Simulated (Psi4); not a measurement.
# IBr (iodine monobromide): wB97X/def2-TZVP (core potential)

Aim: the energy change on altering one bond length of IBr (iodine monobromide) at wB97X/def2-TZVP (core potential), from 2 runs. 

Program for the calculation: Psi4 1.11.

2 further runs of the same task are left out: 2 that didn't finish.

**Measured values to compare with.**

NIST CCCBDB quotes, for the gas: dipole moment 0.74 D.

The results are compared with them further down.

## (1) The structure to begin with

IBr: 2 atoms, total charge 0, spin state singlet. As SMILES, `BrI`. Geometry: relaxed at PBE0-D4/def2-TZVP.

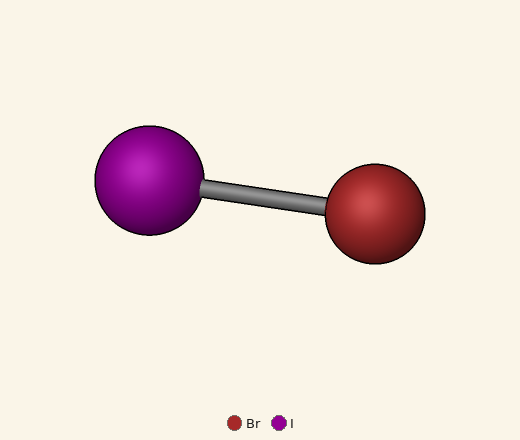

The structure, seen from a chosen angle (bromine red, iodine purple).

## (2) Energy and gradient at wB97X/def2-TZVP (core potential)

bri.py

```python
import psi4

psi4.set_memory('2200 MB')
psi4.set_num_threads(1)
psi4.core.set_output_file('output.dat', False)

mol = psi4.geometry("""
0 1
Br     0.000000     0.000000    -0.002890
I      0.000000     0.000000     2.460860
units angstrom
symmetry c1
no_reorient
no_com
""")

psi4.set_options({
    'puream': True,
    'e_convergence': 1e-09,
    'd_convergence': 1e-08,
    'scf_type': 'pk',
    'dft_radial_points': 99,
    'dft_spherical_points': 590,
})

result, w = psi4.gradient('wb97x/def2-TZVP', molecule=mol, return_wfn=True)
psi4.oeprop(w, 'QUADRUPOLE', 'LOWDIN_CHARGES', 'WIBERG_LOWDIN_INDICES', title='WB97X')
print('gradient / Eh bohr^-1')
print(result.np.round(6))
print(f'energy = {w.energy():.10f} Eh')
```

Command:

```
$ python bri.py
```

output.dat, cut to the lines that bear on the results:

```text
[...]
    !!!  WARNING: ECP capability is in beta. Please check occupations closely.  !!!
[...]
  Running in c1 symmetry.
[...]
  Nuclear repulsion =  187.937111856418085
[...]
  Multiplicity = 1
[...]
  Nalpha       = 30
  Nbeta        = 30
[...]
    Number of basis functions: 98
[...]
   @RKS iter   1: -2871.58377376141971   -3.88410e+00   1.54082e-02 ADIIS/DIIS
[...]
   @RKS iter  12: -2871.94459725621846    2.27374e-12   1.78676e-09 DIIS
[...]
    Orbital Energies [Eh]
    ---------------------
    Doubly Occupied:
       1A   -482.658715     2A    -62.535768     3A    -56.353314
       4A    -56.348407     5A    -56.348407     6A     -8.814578
       7A     -6.982468     8A     -6.650046     9A     -6.634764
      10A     -6.634764    11A     -5.020465    12A     -5.001396
      13A     -5.001396    14A     -2.773661    15A     -2.769618
      16A     -2.769618    17A     -2.757680    18A     -2.757678
      19A     -2.075212    20A     -2.069598    21A     -2.069598
      22A     -2.053748    23A     -2.053748    24A     -0.941074
      25A     -0.808159    26A     -0.490942    27A     -0.449121
      28A     -0.449121    29A     -0.362609    30A     -0.362609
[...]
  @RKS Final Energy: -2871.94459725621846
   => Energetics <=
    Nuclear Repulsion Energy =            187.9371118564180847
    One-Electron Energy =               -4474.3809446153354656
    Two-Electron Energy =                1502.4859031873236290
    DFT Exchange-Correlation Energy =     -87.9866676846243649
    Empirical Dispersion Energy =           0.0000000000000000
    VV10 Nonlocal Energy =                  0.0000000000000000
    Total Energy =                      -2871.9445972562184579
[...]
  -Total Gradient:
     Atom            X                  Y                   Z
    ------   -----------------  -----------------  -----------------
       1        0.000000000000    -0.000000000421    -0.001212941557
       2       -0.000000000002     0.000000000519    -0.000889970414
[...]
 Multipole Moments:
 ------------------------------------------------------------------------------------
     Multipole            Electronic (a.u.)      Nuclear  (a.u.)        Total (a.u.)
 ------------------------------------------------------------------------------------
 L = 1.  Multiply by 2.5417464519 to convert [e a0] to [Debye]
 Dipole X            :          0.0000000            0.0000000            0.0000000
 Dipole Y            :         -0.0000000            0.0000000           -0.0000000
 Dipole Z            :       -115.7484505          116.0676400            0.3191896
 Magnitude           :                                                    0.3191896
 L = 2.  Multiply by 1.3450342976 to convert [e a0^2] to [Debye ang]
 Quadrupole XX       :        -34.1404737            0.0000000          -34.1404737
 Quadrupole XY       :          0.0000000            0.0000000            0.0000000
[...]
```

On the terminal:

```text
gradient / Eh bohr^-1
[[ 0.       -0.       -0.001213]
 [-0.        0.       -0.00089 ]]
energy = -2871.9445972562 Eh
```

It took 39 s on 1 thread of Intel Xeon Platinum 8259CL at 2.50GHz (Skylake/Cascade Lake), shared host; peak memory 0.74 GiB.

## (3) The distorted shape at the same level

input.json

```json
{
  "schema_name": "qcschema_input",
  "schema_version": 1,
  "molecule": {
    "schema_name": "qcschema_molecule",
    "schema_version": 2,
    "symbols": ["Br", "I"],
    "geometry": [0.0, 0.0, -5.59234211, 0.0, 0.0, 4.65035143],
    "molecular_charge": 0,
    "molecular_multiplicity": 1,
    "fix_symmetry": "c1",
    "fix_com": true,
    "fix_orientation": true
  },
  "driver": "gradient",
  "model": {
    "method": "wb97x",
    "basis": "def2-TZVP"
  },
  "keywords": {
    "puream": true,
    "e_convergence": 1e-09,
    "d_convergence": 1e-06,
    "scf_type": "pk",
    "dft_radial_points": 99,
    "dft_spherical_points": 590,
    "level_shift": 0.3,
    "level_shift_cutoff": 1e-09,
    "maxiter": 150,
    "scf_properties": ["MAYER_INDICES", "LOWDIN_CHARGES", "QUADRUPOLE"]
  }
}
```

Command:

```
$ psi4 --qcschema input.json -n 1 --memory 2200MB
```

stdout, cut to the lines that bear on the results:

```text
[...]
    !!!  WARNING: ECP capability is in beta. Please check occupations closely.  !!!
[...]
  Running in c1 symmetry.
[...]
  Nuclear repulsion =   85.426748011441532
[...]
  Multiplicity = 1
[...]
  Nalpha       = 30
  Nbeta        = 30
[...]
    Number of basis functions: 98
[...]
   @RKS iter   1: -2871.17055037035925   -3.97580e+00   1.65397e-02 DIIS/ADIIS/SHIFT
[...]
   @RKS iter  89: -2871.76867743596040   -6.65295e-10   1.35356e-07 DIIS/SHIFT
[...]
  @RKS Final Energy: -2871.76867743596040
   => Energetics <=
    Nuclear Repulsion Energy =             85.4267480114415321
    One-Electron Energy =               -4269.3683154353375357
    Two-Electron Energy =                1400.0612998710057582
    DFT Exchange-Correlation Energy =     -87.8884098830695137
    Empirical Dispersion Energy =           0.0000000000000000
    VV10 Nonlocal Energy =                  0.0000000000000000
    Total Energy =                      -2871.7686774359599440
[...]
 Multipole Moments:
 ------------------------------------------------------------------------------------
     Multipole            Electronic (a.u.)      Nuclear  (a.u.)        Total (a.u.)
 ------------------------------------------------------------------------------------
 L = 1.  Multiply by 2.5417464519 to convert [e a0] to [Debye]
 Dipole X            :          0.0000190            0.0000000            0.0000190
 Dipole Y            :         -0.0000010            0.0000000           -0.0000010
 Dipole Z            :         80.6034089          -79.4731881            1.1302208
 Magnitude           :                                                    1.1302208
 L = 2.  Multiply by 1.3450342976 to convert [e a0^2] to [Debye ang]
 Quadrupole XX       :        -34.8836120            0.0000000          -34.8836120
 Quadrupole XY       :         -0.0000000            0.0000000           -0.0000000
[...]
  -Total Gradient:
     Atom            X                  Y                   Z
    ------   -----------------  -----------------  -----------------
       1        0.000000088732    -0.000000005099    -0.009806453747
       2       -0.000000262031     0.000000014718     0.009539414395
[...]
```

The result, in JSON:

```text
{
 "driver": "gradient",
 "model": {
  "method": "wb97x",
  "basis": "def2-TZVP"
 },
 "success": true,
 "return_result": [8.873208498091302e-08, -5.098653093982726e-09, -0.009806453747414895, -2.6203113678560555e-07, 1.4717740018214049e-08, 0.009539414395088056],
 "properties": {
  "calcinfo_nbasis": 98,
  "calcinfo_nmo": 98,
  "calcinfo_nalpha": 30,
  "calcinfo_nbeta": 30,
  "calcinfo_natom": 2,
  "nuclear_repulsion_energy": 85.42674801144153,
  "return_energy": -2871.7686774359604,
  "return_gradient": [8.873208498091302e-08, -5.098653093982726e-09, -0.009806453747414895, -2.6203113678560555e-07, 1.4717740018214049e-08, 0.009539414395088056],
  "scf_one_electron_energy": -4269.3683154353375,
  "scf_two_electron_energy": 1400.0612998710058,
  "scf_xc_energy": -87.88840988306951,
  "scf_dipole_moment": [1.8974682305595973e-05, -9.941774633948798e-07, 1.1302207692306183],
  "scf_total_energy": -2871.7686774359604,
  "scf_total_gradient": [8.873208498091302e-08, -5.098653093982726e-09, -0.009806453747414895, -2.6203113678560555e-07, 1.4717740018214049e-08, 0.009539414395088056],
  "scf_iterations": 89
 }
}
```

It took 53 s on 1 thread of Intel Xeon Platinum 8259CL at 2.50GHz (Skylake/Cascade Lake), shared host; peak memory 0.69 GiB.

## (4) Results

Level: wB97X/def2-TZVP (core potential).

| quantity | value |
| --- | --- |
| first shape: total energy | -2871.94460 Eh |
| first shape: dipole moment | 0.81 D |
| first shape: HOMO energy | -9.87 eV |
| first shape: LUMO energy | -1.42 eV |
| first shape: HOMO–LUMO gap | 8.45 eV |
| distorted shape: total energy | -2871.76868 Eh |
| distorted shape: dipole moment | 2.87 D |
| distorted shape: HOMO energy | -9.44 eV |
| distorted shape: largest force on an atom | 0.504 eV/Å |
| energy change with the Br1–I2 bond stretched from 2.464 to 5.420 Å | 4.787 eV |

**Reading.** One bond (distorted shape) is far stretched, which a spin-restricted single reference describes badly; a broken-symmetry solution may lie lower. With the Br1–I2 bond stretched from 2.464 to 5.420 Å the energy rises by 4.79 eV (462 kJ/mol). The first shape isn't relaxed at this level, so the change isn't measured from a minimum. A restricted reference can't describe the breaking bond well at this length. The measured dipole moment is 0.74 D (NIST CCCBDB); the computed value is 0.07 D (10 %) too high.
